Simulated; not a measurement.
# Vibrational modes of NbP

NbP, tetragonal, space group I4₁md (No. 109), with a = 3.321 Å and c = 11.284 Å. Drawn are two of the zone-centre modes. The arrows give direction and relative size of each atom's displacement. Modes computed with PBEsol by linear response, at the computed lattice constants.

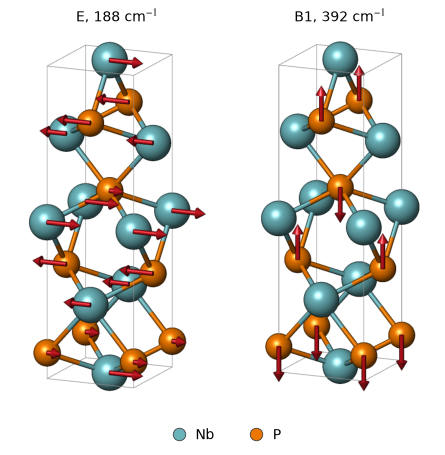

- The E mode at 188 cm⁻¹ is twofold, so the motion can also point elsewhere; in it Nb has 80 % of the kinetic energy.
- The B1 mode at 392 cm⁻¹: the Nb atoms stay at rest and the P atoms move.

Measured cost: 9.9 min on 4 threads of Arm Neoverse V2, shared host (DFPT phonons, PBEsol, NbP, 4 atoms, k-mesh 22×22×22, cutoff 420 eV).
